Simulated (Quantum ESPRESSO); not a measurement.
# Monolayer H-MoTe2, strain +1 %: surface electronic structure, part 3 of 4

Wanted: the bands by layer, the work function or ionisation potential, and valence spectra of monolayer H-MoTe2, strain +1 %. Spin–orbit coupling is left out of the bands unless a step names it.

Quantum ESPRESSO 7.5; DFT, PBEsol, plane waves, ultrasoft GBRV pseudopotentials, scalar-relativistic.

So far, gap on the k-mesh (eV): step 3 (relaxing the atoms) 1.04.

## (4) Self-consistent run

The self-consistent run comes first.

Contents of scf.in:

```
&control
  calculation = 'scf'
  prefix = 'pes'
  outdir = './tmp'
  pseudo_dir = './pp'
  tprnfor = .true.
/
&system
  ibrav = 0
  nat = 3
  ntyp = 2
  ecutwfc = 40.0
  ecutrho = 200.0
  occupations = 'smearing'
  nbnd = 21
  smearing = 'fd'
  degauss = 0.00147
/
&electrons
  conv_thr = 1.8e-08
  mixing_beta = 0.3
  electron_maxstep = 120
  mixing_mode = 'local-TF'
/
ATOMIC_SPECIES
Te 127.6000 te_pbesol_v1.uspp.F.UPF
Mo 95.9500 mo_pbesol_v1.uspp.F.UPF
CELL_PARAMETERS angstrom
 3.553382090 0.000000000 0.000000000
 -1.776691050 3.077317730 0.000000000
 0.000000000 0.000000000 18.605188820
ATOMIC_POSITIONS crystal
Te 0.666666670 0.333333330 0.595800340
Mo 0.333333330 0.666666670 0.500000000
Te 0.666666670 0.333333330 0.404199660
K_POINTS automatic
12 12 1 0 0 0
```

Run with:

```sh
$ OMP_NUM_THREADS=1 mpirun -n 4 pw.x -nk 4 -in scf.in > scf.out
```

What it wrote:

```text
[banner, memory and clock lines left out]
Program PWSCF v.7.5 starts

          URL

     Message from routine setup:
     using ibrav=0 with symmetry is DISCOURAGED, use correct ibrav instead

     G-vector sticks info

     bravais-lattice index     =            0
     lattice parameter (alat)  =       6.7149  a.u.
     unit-cell volume          =    1372.9191 (a.u.)^3
     number of atoms/cell      =            3
     number of atomic types    =            2
     number of electrons       =        26.00
     number of Kohn-Sham states=           21
     kinetic-energy cutoff     =      40.0000  Ry
     charge density cutoff     =     200.0000  Ry
     scf convergence threshold =      1.8E-08
     mixing beta               =       0.3000
     number of iterations used =            8  local-TF  mixing
     Exchange-correlation= SLA  PW   PSX  PSC
                           (   1   4  10   8   0   0   0)

     celldm(1)=   6.714919  celldm(2)=   0.000000  celldm(3)=   0.000000
     celldm(4)=   0.000000  celldm(5)=   0.000000  celldm(6)=   0.000000

     crystal axes: (cart. coord. in units of alat)
               a(1) = (   1.000000   0.000000   0.000000 )
               a(2) = (  -0.500000   0.866025   0.000000 )
               a(3) = (   0.000000   0.000000   5.235910 )

     reciprocal axes: (cart. coord. in units 2 pi/alat)
               b(1) = (  1.000000  0.577351 -0.000000 )
               b(2) = (  0.000000  1.154701  0.000000 )
               b(3) = (  0.000000 -0.000000  0.190989 )

     PseudoPot. # 1 for Te read from file:
     ./pp/te_pbesol_v1.uspp.F.UPF
     Pseudo is Ultrasoft + core correction, Zval =  6.0
     Generated by new atomic code, or converted to UPF format
     Using radial grid of  891 points,  5 beta functions with:
                l(1) =   0
                l(2) =   0
                l(3) =   1
                l(4) =   1
                l(5) =   2
     Q(r) pseudized with  6 coefficients,  rinner =    1.800   1.800   1.800
                                                       1.800   1.800

     PseudoPot. # 2 for Mo read from file:
     ./pp/mo_pbesol_v1.uspp.F.UPF
     Pseudo is Ultrasoft + core correction, Zval = 14.0
     Generated by new atomic code, or converted to UPF format
     Using radial grid of  889 points,  6 beta functions with:
                l(1) =   0
                l(2) =   0
                l(3) =   1
                l(4) =   1
                l(5) =   2
                l(6) =   2
     Q(r) pseudized with  6 coefficients,  rinner =    1.000   1.000   1.000
                                                       1.000   1.000

     atomic species   valence    mass     pseudopotential
     Te                6.00   127.60000     Te( 1.00)
     Mo               14.00    95.95000     Mo( 1.00)

     12 Sym. Ops. (no inversion) found

   Cartesian axes

     site n.     atom                  positions (alat units)
         1        Te     tau(   1) = (   0.5000000   0.2886750   3.1195570  )
         2        Mo     tau(   2) = (  -0.0000000   0.5773500   2.6179550  )
         3        Te     tau(   3) = (   0.5000000   0.2886750   2.1163530  )

     number of k points=    19  Fermi-Dirac smearing, width (Ry)=  0.0015
                       cart. coord. in units 2pi/alat
        k(    1) = (   0.0000000   0.0000000   0.0000000), wk =   0.0138889
        k(    2) = (   0.0000000   0.0962251   0.0000000), wk =   0.0833333
        k(    3) = (   0.0000000   0.1924502   0.0000000), wk =   0.0833333
        k(    4) = (   0.0000000   0.2886753   0.0000000), wk =   0.0833333
        k(    5) = (   0.0000000   0.3849004   0.0000000), wk =   0.0833333
        k(    6) = (   0.0000000   0.4811254   0.0000000), wk =   0.0833333
        k(    7) = (   0.0000000  -0.5773505   0.0000000), wk =   0.0416667
        k(    8) = (   0.0833333   0.1443376   0.0000000), wk =   0.0833333
        k(    9) = (   0.0833333   0.2405627   0.0000000), wk =   0.1666667
        k(   10) = (   0.0833333   0.3367878   0.0000000), wk =   0.1666667
        k(   11) = (   0.0833333   0.4330129   0.0000000), wk =   0.1666667
        k(   12) = (   0.0833333   0.5292380   0.0000000), wk =   0.1666667
        k(   13) = (   0.1666667   0.2886753   0.0000000), wk =   0.0833333
        k(   14) = (   0.1666667   0.3849004   0.0000000), wk =   0.1666667
        k(   15) = (   0.1666667   0.4811254   0.0000000), wk =   0.1666667
        k(   16) = (   0.1666667   0.5773505   0.0000000), wk =   0.0833333
        k(   17) = (   0.2500000   0.4330129   0.0000000), wk =   0.0833333
        k(   18) = (   0.2500000   0.5292380   0.0000000), wk =   0.1666667
        k(   19) = (   0.3333333   0.5773505   0.0000000), wk =   0.0277778

     Dense  grid:    65487 G-vectors     FFT dimensions: (  32,  32, 160)

     Smooth grid:    47163 G-vectors     FFT dimensions: (  27,  27, 144)

     Initial potential from superposition of free atoms

     starting charge      25.9986, renormalised to      26.0000

     negative rho (up, down):  2.344E-03 0.000E+00
     Starting wfcs are   21 randomized atomic wfcs

     per-process dynamical memory:    53.7 Mb

     Self-consistent Calculation

     iteration #  1     ecut=    40.00 Ry     beta= 0.30
     Davidson diagonalization with overlap
     ethr =  1.00E-02,  avg # of iterations =  6.5

     negative rho (up, down):  1.191E-03 0.000E+00

     total energy              =    -192.27717206 Ry
     estimated scf accuracy    <       0.54962855 Ry

     iteration #  2     ecut=    40.00 Ry     beta= 0.30
     Davidson diagonalization with overlap
     ethr =  2.11E-03,  avg # of iterations =  1.0

     negative rho (up, down):  3.455E-04 0.000E+00

     total energy              =    -192.25487882 Ry
     estimated scf accuracy    <       0.20760237 Ry

     iteration #  3     ecut=    40.00 Ry     beta= 0.30
     Davidson diagonalization with overlap
     ethr =  7.98E-04,  avg # of iterations =  1.9

     negative rho (up, down):  8.041E-05 0.000E+00

     total energy              =    -192.25679963 Ry
     estimated scf accuracy    <       0.03563504 Ry

     iteration #  4     ecut=    40.00 Ry     beta= 0.30
     Davidson diagonalization with overlap
     ethr =  1.37E-04,  avg # of iterations =  6.0

     negative rho (up, down):  2.458E-05 0.000E+00

     total energy              =    -192.25653118 Ry
     estimated scf accuracy    <       0.00836843 Ry

     iteration #  5     ecut=    40.00 Ry     beta= 0.30
     Davidson diagonalization with overlap
     ethr =  3.22E-05,  avg # of iterations =  4.1

     negative rho (up, down):  2.742E-05 0.000E+00

[...]
estimated scf accuracy    <       0.00206711 Ry

     iteration #  7     ecut=    40.00 Ry     beta= 0.30
     Davidson diagonalization with overlap
     ethr =  7.95E-06,  avg # of iterations =  2.1

     negative rho (up, down):  1.800E-03 0.000E+00

     total energy              =    -192.25694655 Ry
     estimated scf accuracy    <       0.00125543 Ry

     iteration #  8     ecut=    40.00 Ry     beta= 0.30
     Davidson diagonalization with overlap
     ethr =  4.83E-06,  avg # of iterations =  5.4

     negative rho (up, down):  1.402E-03 0.000E+00

     total energy              =    -192.25710216 Ry
     estimated scf accuracy    <       0.00063623 Ry

     iteration #  9     ecut=    40.00 Ry     beta= 0.30
     Davidson diagonalization with overlap
     ethr =  2.45E-06,  avg # of iterations =  1.6

     negative rho (up, down):  2.605E-03 0.000E+00

     total energy              =    -192.25718128 Ry
     estimated scf accuracy    <       0.00029143 Ry

     iteration # 10     ecut=    40.00 Ry     beta= 0.30
     Davidson diagonalization with overlap
     ethr =  1.12E-06,  avg # of iterations =  5.7

     negative rho (up, down):  2.352E-03 0.000E+00

     total energy              =    -192.25722140 Ry
     estimated scf accuracy    <       0.00002986 Ry

     iteration # 11     ecut=    40.00 Ry     beta= 0.30
     Davidson diagonalization with overlap
     ethr =  1.15E-07,  avg # of iterations =  2.0

     negative rho (up, down):  2.315E-03 0.000E+00

     total energy              =    -192.25723029 Ry
     estimated scf accuracy    <       0.00000484 Ry

     iteration # 12     ecut=    40.00 Ry     beta= 0.30
     Davidson diagonalization with overlap
     ethr =  1.86E-08,  avg # of iterations =  1.9

     negative rho (up, down):  2.328E-03 0.000E+00

     total energy              =    -192.25723070 Ry
     estimated scf accuracy    <       0.00000114 Ry

     iteration # 13     ecut=    40.00 Ry     beta= 0.30
     Davidson diagonalization with overlap
     ethr =  4.40E-09,  avg # of iterations =  1.0

     negative rho (up, down):  2.337E-03 0.000E+00

     total energy              =    -192.25723067 Ry
     estimated scf accuracy    <       0.00000040 Ry

     iteration # 14     ecut=    40.00 Ry     beta= 0.30
     Davidson diagonalization with overlap
     ethr =  1.54E-09,  avg # of iterations =  2.0

     negative rho (up, down):  2.338E-03 0.000E+00

     total energy              =    -192.25723079 Ry
     estimated scf accuracy    <       0.00000006 Ry

     iteration # 15     ecut=    40.00 Ry     beta= 0.30
     Davidson diagonalization with overlap
     ethr =  2.20E-10,  avg # of iterations =  2.1

     negative rho (up, down):  2.340E-03 0.000E+00

     End of self-consistent calculation

          k = 0.0000 0.0000 0.0000 (  5867 PWs)   bands (ev):

   -60.1675 -34.3378 -34.2327 -34.2327 -12.1832 -11.1822  -4.5438  -1.2822
    -1.2822  -1.1866  -0.4721  -0.4721   0.0787   3.5238   3.5238   3.8183
     3.8183   4.4611   4.9555   5.4586   6.5815

          k = 0.0000 0.0962 0.0000 (  5873 PWs)   bands (ev):

   -60.1669 -34.3361 -34.2408 -34.2346 -12.0891 -11.1180  -4.4408  -1.4998
    -1.4090  -1.2039  -0.6020  -0.3530   0.0647   3.1374   3.2710   3.6108
     3.6175   4.6073   5.0713   5.6314   6.9985

          k = 0.0000 0.1925 0.0000 (  5860 PWs)   bands (ev):

   -60.1654 -34.3314 -34.2628 -34.2398 -11.8163 -10.9321  -4.1573  -2.0726
    -1.8655  -0.9817  -0.9179  -0.3518  -0.0346   2.4507   2.6489   3.1366
     3.8209   4.9274   5.4048   5.9432   7.5936

          k = 0.0000 0.2887 0.0000 (  5848 PWs)   bands (ev):

   -60.1632 -34.3250 -34.2927 -34.2468 -11.3964 -10.6485  -3.8192  -2.8035
    -2.4873  -1.2849  -0.6560  -0.6410  -0.2904   2.0031   2.6251   2.7019
     4.0073   5.4155   5.9269   6.3507   7.3036

          k = 0.0000 0.3849 0.0000 (  5870 PWs)   bands (ev):

   -60.1611 -34.3224 -34.3186 -34.2538 -10.8965 -10.3180  -4.0332  -3.2190
    -3.0750  -1.6016  -0.9218  -0.4900  -0.3001   1.9614   2.2111   3.1231
     4.1204   5.8931   6.2275   6.4587   6.9214

          k = 0.0000 0.4811 0.0000 (  5872 PWs)   bands (ev):

   -60.1595 -34.3441 -34.3140 -34.2589 -10.4480 -10.0329  -4.6783  -3.8265
    -2.9461  -1.8102  -1.0661  -0.4020  -0.0176   1.9544   2.0923   3.5642
     4.1700   4.8662   6.3602   6.7106   7.3000

          k = 0.0000-0.5774 0.0000 (  5918 PWs)   bands (ev):

   -60.1589 -34.3520 -34.3122 -34.2608 -10.2563  -9.9158  -4.9617  -4.0640
    -2.9095  -1.8826  -1.1069  -0.2776   0.0905   1.8698   2.1901   3.7493
     4.1826   4.3419   6.3260   7.0054   7.2260

          k = 0.0833 0.1443 0.0000 (  5859 PWs)   bands (ev):

   -60.1659 -34.3329 -34.2554 -34.2385 -11.9056 -10.9928  -4.2464  -1.8822
    -1.7002  -1.0676  -0.9283  -0.2234   0.0103   2.6823   2.6979   3.2004
     3.7634   4.8304   5.2979   5.8654   7.4889

          k = 0.0833 0.2406 0.0000 (  5855 PWs)   bands (ev):

[...]
3.9267   5.2412   5.7343   6.2459   7.9454

          k = 0.0833 0.3368 0.0000 (  5867 PWs)   bands (ev):

[...]
4.0132   5.8124   6.3248   6.7310   6.9708

          k = 0.0833 0.4330 0.0000 (  5856 PWs)   bands (ev):

[...]
4.0096   5.5610   6.5840   6.8083   7.3910

          k = 0.0833 0.5292 0.0000 (  5873 PWs)   bands (ev):

[...]
3.9242   4.6328   6.9830   7.2303   7.4741

          k = 0.1667 0.2887 0.0000 (  5867 PWs)   bands (ev):

[...]
3.9742   5.7473   6.2529   6.7257   7.5670

          k = 0.1667 0.3849 0.0000 (  5857 PWs)   bands (ev):

[...]
4.0121   6.2476   6.6525   6.8623   7.3547

          k = 0.1667 0.4811 0.0000 (  5863 PWs)   bands (ev):

[...]
4.0999   5.3021   7.2530   7.2841   7.7626

          k = 0.1667 0.5774 0.0000 (  5870 PWs)   bands (ev):

   -60.1584 -34.3424 -34.3107 -34.2791 -10.1283  -9.8168  -4.6320  -4.0344
    -2.8374  -2.2445  -1.6809  -1.0991   0.2570   1.8237   2.4676   2.9157
     4.1580   4.7784   7.4004   7.5125   7.9969

          k = 0.2500 0.4330 0.0000 (  5865 PWs)   bands (ev):

   -60.1589 -34.3302 -34.3122 -34.2828 -10.3105  -9.9256  -4.1747  -3.7038
    -2.6789  -2.4185  -2.2333  -0.8913   0.1324   1.9050   2.2419   2.5456
     4.1930   5.8672   6.8362   7.3597   7.4305

          k = 0.2500 0.5292 0.0000 (  5878 PWs)   bands (ev):

   -60.1581 -34.3319 -34.3099 -34.2945 -10.0540  -9.7574  -4.2484  -4.0113
    -2.9084  -2.4292  -2.4111  -1.1292   0.3277   1.6845   2.4928   2.7132
     4.4071   5.2450   6.4037   7.6241   8.2531

          k = 0.3333 0.5774 0.0000 (  5847 PWs)   bands (ev):

   -60.1578 -34.3239 -34.3090 -34.3075  -9.9617  -9.6930  -4.0858  -3.9338
    -3.3833  -2.5019  -2.4731  -1.2171   0.4634   1.5100   2.3637   3.0017
     4.5631   5.4903   5.6174   7.8467   8.8653

     the Fermi energy is     0.9287 ev

!    total energy              =    -192.25723081 Ry
     estimated scf accuracy    <          1.0E-09 Ry
     smearing contrib. (-TS)   =      -0.00000000 Ry
     internal energy E=F+TS    =    -192.25723081 Ry

     The total energy is F=E-TS. E is the sum of the following terms:
     one-electron contribution =    -767.19505223 Ry
     hartree contribution      =     385.10100713 Ry
     xc contribution           =     -47.99497469 Ry
     ewald contribution        =     237.83178899 Ry

     convergence has been achieved in  15 iterations

     negative rho (up, down):  2.340E-03 0.000E+00

     Forces acting on atoms (cartesian axes, Ry/au):

     atom    1 type  1   force =    -0.00000000   -0.00000000    0.00330452
     atom    2 type  2   force =     0.00000000   -0.00000000    0.00000000
     atom    3 type  1   force =     0.00000000   -0.00000000   -0.00330452

     Total force =     0.004673     Total SCF correction =     0.000038

     XML data file, charge density, pseudopotentials, collected wavefunctions

                                        0.00s GPU  (     321 calls)
```

The job ended after 27 s (4 MPI ranks of Intel Xeon Platinum 8259CL at 2.50GHz (Skylake/Cascade Lake), shared host).

This step gave:

* free energy: -2615.7929 eV
* Fermi energy: 0.9287 eV
* gap on the k-mesh: 1.047 eV

## (5) Planar potential and vacuum level

pp.x writes the bare plus Hartree potential and average.x takes its planar mean, whose flat part in the vacuum is the vacuum level.

Contents of pp.in:

```
&inputpp
  prefix = 'pes'
  outdir = './tmp'
  filplot = 'v.dat'
  plot_num = 11
/
```

Contents of average.in:

```
1
v.dat
1.0
400
3
3.779
```

Run with:

```sh
$ OMP_NUM_THREADS=1 pp.x -in pp.in > pp.out
$ OMP_NUM_THREADS=1 average.x < average.in > average.out
```

What it wrote:

```text
[banner, memory and clock lines left out]
Program POST-PROC v.7.5 starts

          URL

     ./tmp/pes.save/

     IMPORTANT: XC functional enforced from input :
     Exchange-correlation= PBESOL
                           (   1   4  10   8   0   0   0)
     Any further DFT definition will be discarded
     Please, verify this is what you really want

     G-vector sticks info

     negative rho (up, down):  2.340E-03 0.000E+00

     Calling punch_plot, plot_num =  11
     Writing data to file  v.dat
     Message from routine chdens:
     namelist plot not found or invalid, exiting
```

Run time: 3.5 s. Hardware: 1 MPI rank.

This step gave:

```
ionisation potential, upper face                                    : 4.972 eV
upper vacuum level less the lowest empty level (Kohn–Sham affinity) : 3.926 eV
ionisation potential, lower face                                    : 4.972 eV
```

From the valence-band maximum. Planar mean, electrostatic potential against z:

```
z (Å)  planar mean, electrostatic potential (eV)
    0                                       4.97
    1                                       4.97
    2                                       4.97
    3                                       4.97
    4                                       4.97
    5                                       4.91
    6                                       4.03
    7                                       9.78
    8                                       10.3
    9                                      -16.0
   10                                      -5.72
   11                                       21.3
   12                                       1.03
   13                                       4.66
   14                                       4.95
   15                                       4.97
   16                                       4.97
   17                                       4.97
   18                                       4.97
```

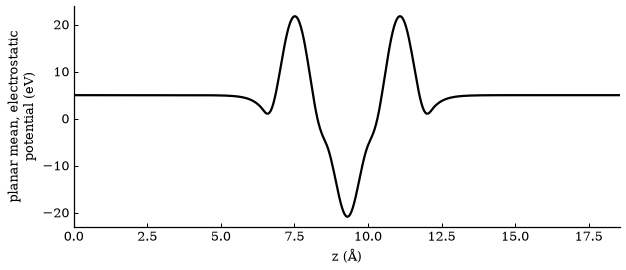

Planar mean, electrostatic potential against z.

(Part 3 of 4 ends here.)

[Logs are printed without paths, hosts, clocks, repeated set-up lines and the standing remarks that a program may print on its own settings, such as how far it seeks lower states.]

[Hosts, paths, dates, database ids (printed as entryN), source tags and the programs' standing remarks are cut or masked in the printed files.]

[Maps of the electrostatic potential energy from the unnamed code leave out the sawtooth potential of an applied field or a dipole correction, so their vacuum need not be flat; work functions include it.]
